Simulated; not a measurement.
# Single-point calculation of C₅H₅F₃

C₅H₅F₃, computed with UKS BHLYP-d3bjatm/def2-TZVPP.

Some settings of this run were made unusual or wrong on purpose. The geometry was changed on purpose from one at this level: PBE0-D4/def2-TZVP.

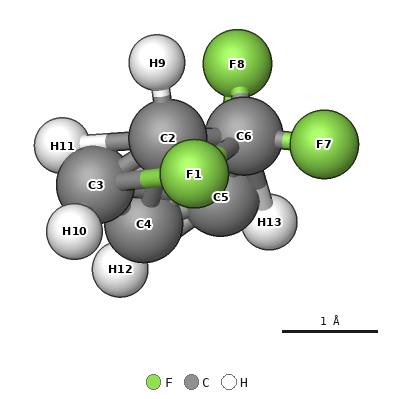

Figure 1. The input geometry (ball-and-stick view, seen at a tilt; atoms are numbered from 1 in the order of the input).

### The input
```yaml
crystal:
  periodic: [false, false, false]
  atoms:
    - {symbol: F, position_ang: [-0.466331, -0.366536, 1.113996]}
    - {symbol: C, position_ang: [0.020551, -0.482019, 0.532089]}
    - {symbol: C, position_ang: [0.717179, 0.243188, 0.454937]}
    - {symbol: C, position_ang: [0.288705, 0.751779, -0.227027]}
    - {symbol: C, position_ang: [-0.364726, 0.416265, -0.710422]}
    - {symbol: C, position_ang: [-0.575592, -0.418460, -0.365697]}
    - {symbol: F, position_ang: [-1.481823, -0.601590, -0.213073]}
    - {symbol: F, position_ang: [-0.217498, -0.965836, -1.004090]}
    - {symbol: H, position_ang: [0.289406, -1.255312, 0.504524]}
    - {symbol: H, position_ang: [0.691235, 0.576948, 1.137207]}
    - {symbol: H, position_ang: [1.206770, -0.000885, 0.197384]}
    - {symbol: H, position_ang: [0.478883, 1.346935, -0.348873]}
    - {symbol: H, position_ang: [-0.842102, 0.672535, -1.086284]}
basis:
  gaussian: {orbitals: def2-TZVPP}
magnetization: {spin_polarized: true, initial_magnetization: 0}
hamiltonian: {xc: {name: BHLYP}, dispersion: d3bjatm, pseudopotentials: {relativity: scalar}}
scf: {lower_state_search: full}
```

Run on 4 threads of Arm Neoverse V1, 23 GiB of memory available, shared host.

Run as:
```bash
dft run in.yaml --threads 4 --pin off --events-out ev --progress --plain --max-ram 11315MiB
```

### Log
```
Functional definition: BHLYP
  name "BHLYP"
  cite "Becke, J. Chem. Phys. 98, 1372 (1993) doi:10.1063/1.464304"
  cite "Becke, Phys. Rev. A 38, 3098 (1988) doi:10.1103/PhysRevA.38.3098"
  cite "Lee, Yang & Parr, Phys. Rev. B 37, 785 (1988) doi:10.1103/PhysRevB.37.785"
  parameter a = 0.5
  exchange = (1 - a)*b88_x + a*exact_x
  correlation = lyp_c
1925 factors; their error is unknown
mean field evaluation 1: about -13204.4885 eV, gradient 1.4e2 eV
mean field evaluation 2: about -13019.1936 eV, gradient 2.4e2 eV
mean field evaluation 4: about -13254.0517 eV, gradient 8.8e0 eV
mean field evaluation 8: about -13254.2635 eV, gradient 2.5e-1 eV
mean field evaluation 16: about -13254.3780 eV, gradient 5.8e-4 eV
mean field -13254.37801207 eV, -487.0894078034 hartree, gradient 4.7e-5 eV, S^2 0.000000; 0 other end points of the search recorded, 0 dependent functions left out
reference -13254.37816199 eV, -487.0894133129 hartree; 31, 31 occupied and 287, 287 virtual orbitals, 1925 factors
Total energy: -13254.82437618 eV, -487.1058113819 hartree
Relativity: scalar
```

### What the run reported

```tsv
quantity	value
outcome	converged
total energy	−13254.8244 eV
mean-field energy	−13254.3782 eV
dispersion energy	−0.4462 eV
SCF solution under orbital rotations	stable
wall time	19 s (CPU time 70 s)
peak memory	1.6 GiB
```

This input holds a deliberate fault: squeeze. The run converged all the same; its numbers are those of the faulty input and shouldn't be used.
